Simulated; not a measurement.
# AlN (P6_3mc): V_N-Cd_Al, q = 0, part 2 of 2

Aim: the structure, spin and electronic states of V_N-Cd_Al in AlN (P6_3mc) with charge 0. The model is a cell of 72 host atoms with 1 site emptied and Cd put on another atom's site.

Plane-wave PAW DFT, r2SCAN; relaxation and single points of a defect supercell.

So far: The structure; Geometry, r2SCAN.

### Step 3. Single point

Level of this step: plane-wave PAW DFT, r2SCAN; single point of a neutral defect supercell on the structure relaxed with r2SCAN; PAW set soft_1.

The relaxed structure is kept and the sampling changed to a 2×2×2 shifted mesh. This run also reports how far each state near the gap is spread.

The sampling is now a 2×2×2 shifted mesh.

q0.point/input.yaml

```yaml
crystal:
  checkpoint: "../q0.relax.run"
  host: checkpoint
basis:
  ecutwfc: 500
  xc_grid: 2
hamiltonian:
  xc: r2scan
  pseudopotentials: { kind: paw, paw: { folder: soft_1 } }
kpoints:
  mp_grid: { grid: [2, 2, 2], shift: [0.5, 0.5, 0.5] }
scf:
  occupations: { method: fermi_dirac, width: 0.01 }
  max_iter: 80
output:
  forces: true
  eigenvalues: true
  charged_corrections:
    epsilon: [4.49, 4.49, 4.72]
    static_epsilon: [8.15, 8.15, 9.65]
    defect_position: [0.666667, 0.5, 0.47]
  eigenstates: { localisation: true }
  populations: true
  band_densities: [{ bands: [v1, v1] }, { bands: [c1, c1] }]
  write_density: true
  write_potential: true
  volumetric_format: npy
  elf: true
checkpoint:
  read: "../q0.relax.run"
  write: "../q0.point.run"
  compress: false
  write_wavefunctions: false
  write_every: 100000
```

Command:

```
$ dft run input.yaml --threads 8 --pin off --max-ram 15073MiB --backend cpu --events-out ev --progress --plain --runs-dir out
```

Numbers of over 12 decimals in the logs are rounded to 6 here.

The log of the run:

```text
[...]
crystal.checkpoint: the structure is that of <dir>, a `relax` run, at its step 8: its result, under r2scan at a charge of 0 e; 71 atoms read, 0 with a starting moment; crystal.structure_sha256 for this input is
[...]
Crystal: 71 atoms, lattice volume = 748.907 Å³
Basis set: ecut = 500 eV, 18913 PW (Γ), exchange–correlation on 144×144×150 points (8 copies of the dense FFT grid, shifted against one another)
Bands: 221, of which v1, the nominal top of the filled ones, is band 150 counted from 1 (149 counted from 0)
Symmetry: 1 space group operations
[...]
k-points: 4 of 8 (time reversal used)
[...]
Stability of the state it starts from, as read at its close in the unpolarized treatment: not read negative (Ritz values of 1 − χ₀K, real part plus size of imaginary part, from 0.97 to 1.4, by its mixing steps under no symmetry)
[...]
SCF iter   7: F=-40760.940536 eV  HF=-40760.940536 eV  |F-HF|=8.21e-9  |Δ(HF+E_count)|=   3.41e-8  Δρ=1.69e-6  dr2=2.07e-8  dr2_τ=3.20e-9  ethr=3.33e-11  ⟨swp⟩=11.2  Hψ=4994  notcnv=0
SCF 1 converged in 7 iterations: F = -40760.940536 eV  dr2 = 2.07e-8
[...]
SCF converged after 7 iterations
Free energy (F): -40760.940536 eV
[...]
Internal energy: -40760.940536 eV  (E = F + TS)
E sigma→0 (E₀):  -40760.940536 eV
Fermi energy:    9.632001 eV
[...]
--- Forces (eV/Å), atoms counted from 1 ---
  atom   1  Al     0.03170116    -0.01050680    -0.05945762
  atom   2  Al    -0.04980966     0.04374113    -0.01299099
  [... 23 atoms left out ...]
  atom  26  Al     0.02064825     0.00324038     0.02203460
  [... 6 atoms left out ...]
  atom  33  Al     0.03242914    -0.01045589    -0.01143080
  atom  34  Al    -0.00080175     0.00871214    -0.03417111
  [... 1 atom left out ...]
  atom  36  Al     0.02732150    -0.01023012    -0.01211431
  [... 2 atoms left out ...]
  atom  39  N     -0.03849452     0.02215053     0.02337044
  [... 17 atoms left out ...]
  atom  57  Cd    -0.01612002     0.02716732    -0.02736235
  atom  58  N      0.06649510    -0.04372384     0.02581471
  atom  59  N     -0.03192070     0.01384349    -0.01539769
  [... 3 atoms left out ...]
  atom  63  N     -0.03728985     0.02559812     0.06353560
  [... 2 atoms left out ...]
  atom  66  N      0.01672666    -0.00283561     0.01906441
  [... 5 atoms left out ...]
  max |Σ_I F_I| component: 1.02e-2 eV/Å
--- Band table (eV) ---
[...]
[... further k-points left out ...]
--- Löwdin populations: 71 sites ---
  site symbol       q [e]
     0     Al      1.8600
     1     Al      1.8591
  [... 23 atoms left out ...]
    25     Al      2.1422
  [... 6 atoms left out ...]
    32     Al      2.0802
    33     Al      2.1420
  [... 1 atom left out ...]
    35     Al      1.9173
  [... 2 atoms left out ...]
    38      N      6.0645
  [... 17 atoms left out ...]
    56     Cd     18.5274
    57      N      6.1502
    58      N      6.0692
  [... 3 atoms left out ...]
    62      N      6.1418
  [... 2 atoms left out ...]
    65      N      6.1514
  [... 5 atoms left out ...]
  spilling = 0.008550 (of n_electrons = 300.000000)
--- Band densities, each state counted as filled ---
  window                                       electrons  max residual (eV)  cut levels
  bands: [v1, v1]                               2.000000             1.9e-9           0
  bands: [c1, c1]                               2.000000             2.2e-4           0
```

The job ended after 33 s (8 threads of Arm Neoverse V2, shared host; peak memory 4.1 GiB; 4.3 min of CPU time).

In the SCF lines HF is the Harris–Foulkes energy and dr2 the Hartree energy of the density residual, in eV; the loop may stop once dr2 is under the threshold and the program's other checks hold. Hψ counts applications of the Hamiltonian.

Under r2SCAN at a 2×2×2 shifted mesh the largest force component on this structure is 0.08 eV/Å.

States next to the filling edge at the first k-point, on the run's own zero (eigenstates.tsv). The participation number counts the atoms that a state is spread over, of 71; bands count from 0.

```
spin  band  energy (eV)  occupation  participation  largest share on  share
both   144        6.619        2.00           40.7               N55   0.05
both   145        6.733        2.00           31.3               N58   0.09
both   146        6.766        2.00           33.0               N66   0.07
both   147        7.240        2.00            8.0               N58   0.28
both   148        7.424        2.00            9.5               N66   0.22
both   149        7.621        2.00           14.3              Cd57   0.15
both   150       11.660        0.00           12.1              Al33   0.17
both   151       11.758        0.00           12.0              Al34   0.17
both   152       12.164        0.00           14.0              Cd57   0.16
both   153       13.065        0.00           66.1              Al34   0.02
both   154       13.152        0.00           67.2              Al30   0.02
```

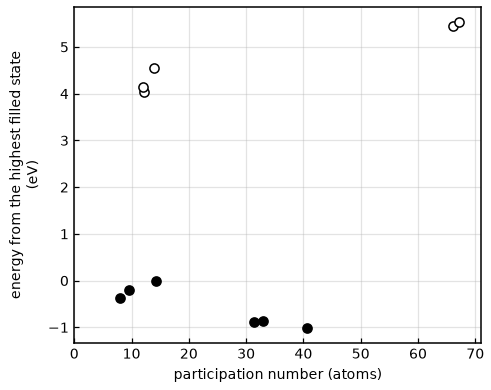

States next to the filling edge at the first k-point: energy against spread. Filled marks are occupied, open marks empty.

Under r2SCAN at the first k-point of a 2×2×2 shifted mesh, the highest filled state is spread over 14 of 71 atoms, and the lowest empty one, 4.04 eV above it, is spread over 12 of 71 atoms.

Valence electrons by atom (Löwdin), nearest atoms first, with the excess over far atoms of the same element, which can also hold differences between inequivalent host sites (the log counts sites from 0):

```csv
atom,distance from the centre (Å),electrons,excess
Cd57,0.48,18.527,-
Al34,2.45,2.142,0.278
Al26,2.46,2.142,0.278
N66,2.51,6.151,0.080
N58,2.51,6.150,0.079
Al33,2.53,2.080,0.216
N63,2.53,6.142,0.071
N59,2.97,6.069,-0.002
```

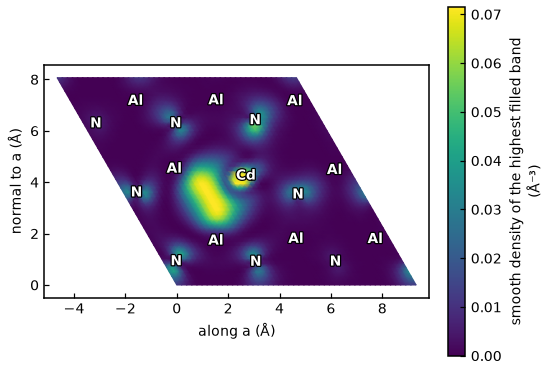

Smooth density of the highest filled band in the ab plane at fractional z = 0.470, through the centre, with atoms of Al and N and Cd within 0.45 Å of it.

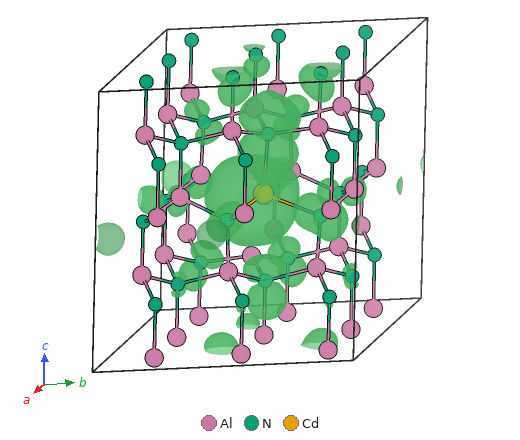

Surface of smooth density of the highest filled band = 0.0097 Å⁻³, which holds about 70 % of the integral of its size.

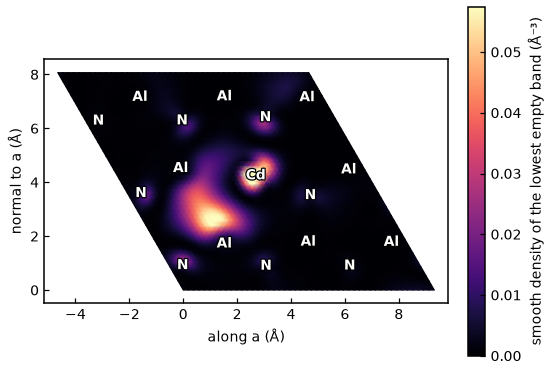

Smooth density of the lowest empty band in the ab plane at fractional z = 0.470, through the centre, with atoms of Al and N and Cd within 0.45 Å of it.

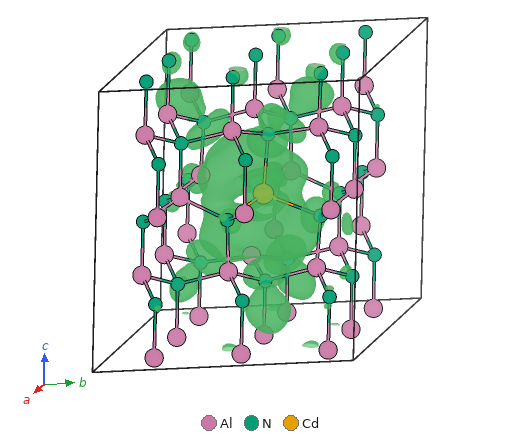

Surface of smooth density of the lowest empty band = 0.0073 Å⁻³, which holds about 70 % of the integral of its size.

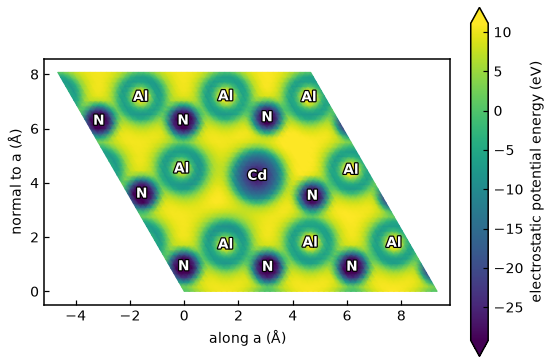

Electrostatic potential energy in the ab plane at fractional z = 0.470, through the centre, with atoms of Al and N and Cd within 0.45 Å of it. With pseudopotentials it is smooth inside the atoms' cores, unlike the true potential.

From the caveats of place-levels on the r2SCAN run of this state at a 2×2×2 shifted mesh, each cut to its opening words:

- charge 0: the far atoms show a dipole or second moment of the defect's charge, for which the correction takes or leaves out 0.082 eV: further moments aren't read, and [...]

### Step 4. Summary of results

```
charge                                                                 : 0
total moment                                                           : none, the run has no spin polarisation
energy gained in the first finished relaxation of this state as set up : 5.10 eV, from the randomly displaced start
largest displacement from the ideal sites                              : 0.46 Å
atoms nearest to the centre                                            : Cd 0.48, Al 2.45, Al 2.46, N 2.51, N 2.51, Al 2.53, N 2.53 Å
highest filled state at the first k-point                              : spread over 14 of 71 atoms
lowest empty state at the first k-point                                : 4.04 eV above it, spread over 12 of 71 atoms
```

At charge 0 the cell relaxes by 5.10 eV from its start (a figure that depends in part on that start) in its first finished relaxation; after the last one (r2SCAN) atoms stand up to 0.46 Å from the ideal sites; at the first k-point the highest filled state is spread over 14 of 71 atoms and the lowest empty one lies 4.04 eV above it. place-levels (r2SCAN) holds charge 0 at 0 μB (lowest) and 2 μB (3.11 eV over the lowest), and puts (+1/0) at 0.59 eV and (0/−1) at 4.30 eV above the valence top, with a gap of 4.88 eV. The energy fell by 5.102 eV from the randomly displaced start; against the sites as typed, Cd57 ends farthest off, by 0.46 Å, once the mean shift is taken out. Limits: r2SCAN makes the gap too small and tends to spread out bound carriers; spin–orbit coupling, which can matter with heavy atoms, is left out.

[Logs are printed without paths, hosts, clocks, repeated set-up lines and the standing remarks that a program may print on its own settings, such as how far it seeks lower states.]

[Hosts, paths, dates, database ids (printed as entryN), source tags and the programs' standing remarks are cut or masked in the printed files.]

[A defect's name tells the site on which it was built; relaxed atoms can leave that site.]

[For some hosts the program warned that the k-mesh of the response run may be too coarse for force constants and the static dielectric constant; such warnings are not shown here.]
